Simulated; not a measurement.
**HfH3: single points about a listed cell**

A set of self-consistent runs on HfH3 under distortions that keep the symmetry, other functionals, to map its energy surface near the listed cell.

Program: an electronic-structure code. Level of theory: DFT PBEsol, scalar-relativistic, plane waves, PAW. These are calculated values, not measurements.

1 further run of the same task is left out (it didn't finish).

**1. Starting point**

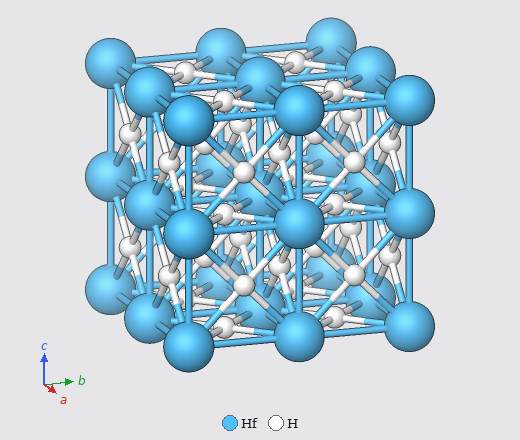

The starting structure, seen slightly off an axis (hafnium blue, hydrogen white). 2×2×2 cells are drawn. Atoms on the faces are drawn again on the opposite ones.

As a file:

```cif
data_structure
_symmetry_space_group_name_H-M 'Pm-3m'
_symmetry_Int_Tables_number 221
_cell_length_a 3.0846
_cell_length_b 3.0846
_cell_length_c 3.0846
_cell_angle_alpha 90.000
_cell_angle_beta 90.000
_cell_angle_gamma 90.000
_cell_volume 29.35
loop_
_atom_site_label
_atom_site_type_symbol
_atom_site_symmetry_multiplicity
_atom_site_Wyckoff_symbol
_atom_site_fract_x
_atom_site_fract_y
_atom_site_fract_z
_atom_site_occupancy
Hf1 Hf 1 a 0.00000 0.00000 0.00000 1
H1 H 3 c 0.00000 0.50000 0.50000 1
```

The structure comes from the Materials Project (structure only).

**2. A distortion that keeps the symmetry**

Against the listed cell: strain xx, yy, zz, yz, xz, xy = -2.9, -2.9, -2.9, +0.0, +0.0, +0.0 %.

File input.yaml:

```yaml
crystal:
  lattice:
    - [2.9936213481, 0.0, 0.0]
    - [0.0, 2.9936213481, 0.0]
    - [0.0, 0.0, 2.9936213481]
  atoms:
    - { symbol: Hf, position: [0.0, 0.0, 0.0] }
    - { symbol: H, position: [0.0, 0.5, 0.5] }
    - { symbol: H, position: [0.5, 0.0, 0.5] }
    - { symbol: H, position: [0.5, 0.5, 0.0] }
basis:
  ecutwfc: 420
kpoints:
  mp_grid: { grid: [14, 14, 14] }
hamiltonian:
  xc: pbesol
scf:
  occupations: { method: gaussian, width: 0.1 }
output:
  forces: true
  stress: true
  eigenvalues: true
  write_density: true
  write_potential: true
  elf: true
  volumetric_format: npy
```

On the command line:

```
dft run input.yaml --threads 1 --pin off --max-ram 1331MiB --backend cpu --events-out ev --progress --plain --runs-dir out
```

Output:

```text
Warning: RAYON_NUM_THREADS=1 ignored (pool sized by the plan → 1); use --threads N
Engine: dft, x86_64-unknown-linux-gnu
Pseudopotentials: kind: paw
Pseudopotential: Hf, paw, valence charge 26, recommended cutoff 420 eV (normal), Hf.paw
Pseudopotential: H, paw, valence charge 1, recommended cutoff 420 eV (normal), H.paw
Functional definition: PBEsol
  exchange = pbesol_x
  correlation = pbesol_c
Crystal: 4 atoms, lattice volume = 26.828 Å³
Basis set: ecut = 420 eV, 515 PW (Γ), exchange–correlation on 48×48×48 points (8 copies of the dense FFT grid, shifted against one another)
Bands: 19, of which v1, the nominal top of the filled ones, is band 15 counted from 1 (14 counted from 0)
Symmetry: 48 space group operations
Space group: Pm-3m (ITA 221), of the structure as read, at distance tolerance 3.0e-5 Å
k-points: 120 of 2744
Non-local potential: Hf, projectors of the file, l = 0: 3, l = 1: 2, l = 2: 2, l = 3: 3
Non-local potential: H, projectors of the file, l = 0: 2, l = 1: 1
PAW form: soft (Blöchl's): semilocal exchange-correlation on the pseudo side does not see the compensation charge
PAW frozen core: Hf, regenerated for the run's functional, and the local potential with it (the file was generated under x = pbe(κ = 0.804, μ = 0.2195149727645171), c = pbe(β = 0.06672455060314922))
PAW one-centre angular grid: Hf, 590 points (default); XC on 64 Gauss nodes
PAW one-centre angular grid: H, 110 points (default); XC on 64 Gauss nodes
Initial density: superposition of atomic densities (neutral atoms: chi_scale 0, normalization atom), corrected by the library's trained network
Initial wavefunctions: pseudopotential atomic-orbital guess
Functional: x = pbesol(κ = 0.804, μ = 0.12345679012345678), c = pbesol(β = 0.046)
SCF iter   1: F=—  HF=-15646.116681 eV  |F-HF|=—  |Δ(HF+E_count)|=         —  Δρ=9.83e-3  dr2=1.41e-2  ethr=1.77e-3  ⟨swp⟩=4.9  Hψ=9312  notcnv=0
preconditioner: auto → none  [metal: Δε(μ)=0.028 eV  Ē_g=18.680 eV  σ=0.100 eV  W_gap=0.16  n_scr=6 (ndim 8)  ℏωp=37.3 eV  f_vac=0.000  D(μ)=0.85/eV (n_scr^D=6)  sad-step TF]
SCF iter   2: F=—  HF=-15646.114149 eV  |F-HF|=—  |Δ(HF+E_count)|=   2.53e-3  Δρ=5.57e-3  dr2=4.81e-3  ethr=4.87e-5  ⟨swp⟩=1.2  Hψ=3271  notcnv=0
SCF iter   3: F=—  HF=-15646.113198 eV  |F-HF|=—  |Δ(HF+E_count)|=   9.51e-4  Δρ=9.69e-4  dr2=2.40e-4  ethr=1.66e-5  ⟨swp⟩=2.1  Hψ=2727  notcnv=0
SCF iter   4: F=—  HF=-15646.113005 eV  |F-HF|=—  |Δ(HF+E_count)|=   1.93e-4  Δρ=2.53e-4  dr2=9.57e-6  ethr=8.29e-7  ⟨swp⟩=2.0  Hψ=3967  notcnv=0
SCF iter   5: F=—  HF=-15646.113011 eV  |F-HF|=—  |Δ(HF+E_count)|=   5.62e-6  Δρ=2.37e-5  dr2=1.45e-7  ethr=3.30e-8  ⟨swp⟩=2.0  Hψ=3926  notcnv=0
SCF iter   6: F=-15646.113011 eV  HF=-15646.113011 eV  |F-HF|=4.32e-9  |Δ(HF+E_count)|=   4.36e-8  Δρ=9.18e-6  dr2=5.71e-9  ethr=3.45e-10  ⟨swp⟩=9.8  Hψ=15829  notcnv=0
SCF 1 converged in 6 iterations: F = -15646.113011 eV  dr2 = 5.71e-9
SCF converged after 6 iterations
Free energy (F): -15646.113011 eV
Harris-Foulkes:  -15646.113011 eV  (|F-HF|=4.32e-9)
Internal energy: -15646.108873 eV  (E = F + TS)
E sigma→0 (E₀):  -15646.110942 eV
Entropy (-TS):   -0.004138 eV (-1.035 meV/atom)
Fermi energy:    18.248787 eV
--- Per-component energies (eV) ---
  E_band       = 13.719007
  E_kinetic    = 470.826443
  E_local      = -5439.501294  (includes V_loc(G=0)·N_el)
  E_nonlocal   = -1234.063299
  E_hartree    = 2552.011281
  E_xc         = -327.196913
  E_vxc        = -304.618733  (∫ρ·V_xc dr)
  E_paw        = -6809.073636  (= ΣΔE_a)
  E_vpaw       = 1417.054450  (= ΣTr[D̂ρ^β])
  E_aug_tail   = -0.003432  (compensation charges beyond the density's cutoff)
  E_ewald      = -4860.359115
  E_core_change = 1.251092  (= ΣΔE_core)
  E_smearing   = -0.004138  (= −TS)
  E_closure    = -0.000000  (closes the sum)
  Σ components = -15646.113011   (vs F -15646.113011, Δ=0.00e0)
--- Forces (eV/Å), atoms counted from 1 ---
  atom   1  Hf    -0.00000000     0.00000000    -0.00000000
  atom   2  H      0.00000000    -0.00000000    -0.00000000
  atom   3  H     -0.00000000    -0.00000000     0.00000000
  atom   4  H     -0.00000000    -0.00000000     0.00000000
  max |Σ_I F_I| component: 5.96e-31 eV/Å
--- Stress (GPa, compression-positive) ---
       10.489854       0.000000       0.000000
        0.000000      10.489854       0.000000
        0.000000       0.000000      10.489854
  P = ⅓ Tr σ = 10.4899 GPa (104.899 kbar)
--- Band table (eV; the first three rows and the last of 120) ---
  k-point 0: bands = ["-43.9277", "-12.3436", "-12.3436", "-12.3436", "6.1374", "6.1393", "6.1393", "6.1393", "6.1668", "6.1972", "6.1972", "6.1972", "13.4672", "13.4672", "23.2187", "23.2187", "23.2187", "25.2063", "25.2063"]
  k-point 1: bands = ["-43.9254", "-12.3889", "-12.3398", "-12.3398", "6.1362", "6.1407", "6.1407", "6.1662", "6.1927", "6.1983", "6.1983", "6.2570", "13.4887", "13.5484", "22.8327", "22.8327", "23.2372", "24.7668", "24.8313"]
  k-point 2: bands = ["-43.9190", "-12.5142", "-12.3294", "-12.3294", "6.1275", "6.1445", "6.1445", "6.1646", "6.1806", "6.2017", "6.2017", "6.6039", "13.5063", "13.7904", "22.0244", "22.0244", "23.2894", "23.8757", "24.0076"]
  k-point 119: bands = ["-43.7932", "-12.9230", "-12.9230", "-12.9230", "6.1110", "6.1664", "6.1664", "6.1664", "6.1909", "6.1909", "6.1909", "11.5165", "11.5165", "11.5165", "21.4610", "24.5403", "24.5403", "24.5403", "25.7722"]
```

It took 8.5 s on 1 thread of an x86-64 CPU, shared host; peak memory 0.36 GiB.

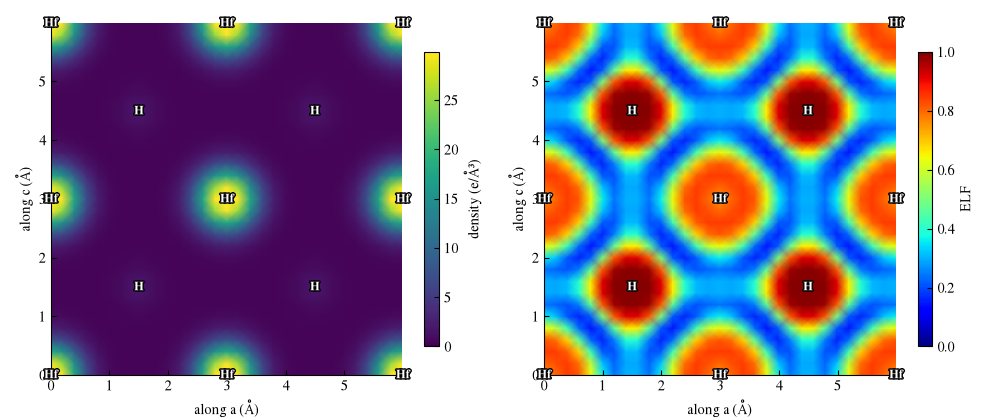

Density (left) and ELF (right) in a lattice plane of the grid's cell (edges 2.99 and 2.99 Å, at 0.000 of the third edge), which holds Hf and H. Only atoms in the plane are labelled; the density scale stops at 29.89 e/Å³. Both are smooth fields of the valence electrons: close to the nuclei they are not physical.

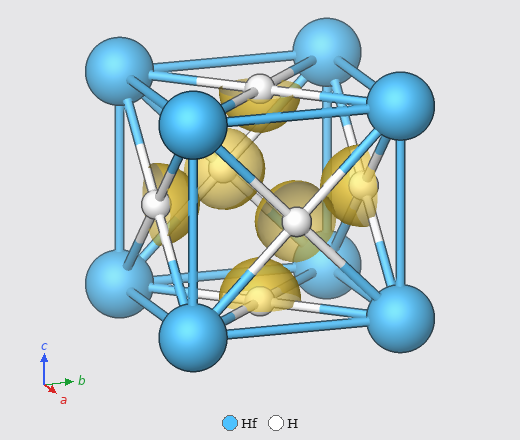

Surface of ELF = 0.85, drawn in one cell.

The highest ELF values outside the cores: 1.00 at H.

**3. Another functional, on a distorted cell: r2SCAN**

What differs from the listed cell: strain xx, yy, zz, yz, xz, xy = -3.3, -3.3, -3.3, +0.0, +0.0, +0.0 %.

File input.yaml:

```yaml
crystal:
  lattice:
    - [2.9830104823, 0.0, 0.0]
    - [0.0, 2.9830104823, 0.0]
    - [0.0, 0.0, 2.9830104823]
  atoms:
    - { symbol: Hf, position: [0.0, 0.0, 0.0] }
    - { symbol: H, position: [0.0, 0.5, 0.5] }
    - { symbol: H, position: [0.5, 0.0, 0.5] }
    - { symbol: H, position: [0.5, 0.5, 0.0] }
basis:
  ecutwfc: 500
kpoints:
  mp_grid: { grid: [14, 14, 14] }
hamiltonian:
  xc: r2scan
scf:
  occupations: { method: gaussian, width: 0.1 }
output:
  forces: true
  stress: true
  eigenvalues: true
```

On the command line:

```
dft run input.yaml --threads 1 --pin off --max-ram 1331MiB --backend cpu --events-out ev --progress --plain --runs-dir out
```

Output, shortened:

```text
Warning: RAYON_NUM_THREADS=1 ignored (pool sized by the plan → 1); use --threads N
[...]
[... 1 set-up line as earlier in the session ...]
Pseudopotential: Hf, paw, valence charge 26, recommended cutoff 500 eV (meta_gga), Hf.paw
Pseudopotential: H, paw, valence charge 1, recommended cutoff 500 eV (meta_gga), H.paw
Functional definition: r2SCAN
[...]
Crystal: 4 atoms, lattice volume = 26.544 Å³
Basis set: ecut = 500 eV, 691 PW (Γ), exchange–correlation on 96×96×96 points (64 copies of the dense FFT grid, shifted against one another)
Bands: 19, of which v1, the nominal top of the filled ones, is band 15 counted from 1 (14 counted from 0)
[... 2 set-up lines as earlier in the session ...]
k-points: 120 of 2744
[...]
SCF converged after 6 iterations
Free energy (F): -15781.845800 eV
[...]
E sigma→0 (E₀):  -15781.844019 eV
Entropy (-TS):   -0.003562 eV (-0.891 meV/atom)
Fermi energy:    18.580256 eV
[...]
--- Forces (eV/Å), atoms counted from 1 ---
  atom   1  Hf    -0.00000000     0.00000000     0.00000000
  atom   2  H      0.00000000     0.00000000     0.00000000
  atom   3  H      0.00000000    -0.00000000     0.00000000
  atom   4  H      0.00000000    -0.00000000     0.00000000
[...]
--- Stress (GPa, compression-positive) ---
       15.384179       0.000000       0.000000
        0.000000      15.384179       0.000000
        0.000000       0.000000      15.384179
  P = ⅓ Tr σ = 15.3842 GPa (153.842 kbar)
--- Band table (eV; the first three rows and the last of 120) ---
  k-point 0: bands = ["-45.5011", "-13.2313", "-13.2313", "-13.2313", "5.8460", "6.1111", "6.1111", "6.1111", "6.1518", "6.1692", "6.1692", "6.1692", "13.3476", "13.3476", "23.9901", "23.9901", "23.9901", "25.5850", "25.5850"]
[...]
```

Run time: 14 s. Hardware: 1 thread of an x86-64 CPU, shared host; peak memory 0.44 GiB.

**4. Summary of results**

| step | case | energy (meV/atom) | pressure (GPa) | largest force (eV/Å) | gap on the mesh (eV) |
| --- | --- | --- | --- | --- | --- |
| 2 | a distortion that keeps the symmetry | +0.0 | 10.5 | 0.00 | 0.00 |
| 3 | another functional, on a distorted cell: r2SCAN | n/a | 15.4 | 0.00 | 0.00 |

Energies are counted from step 2, with the smearing taken to zero. Other atoms or functionals have another zero of energy (n/a). A gap of 0.00 means none on the mesh at this level.

**Reading.** Spin-orbit coupling is left out for Hf.
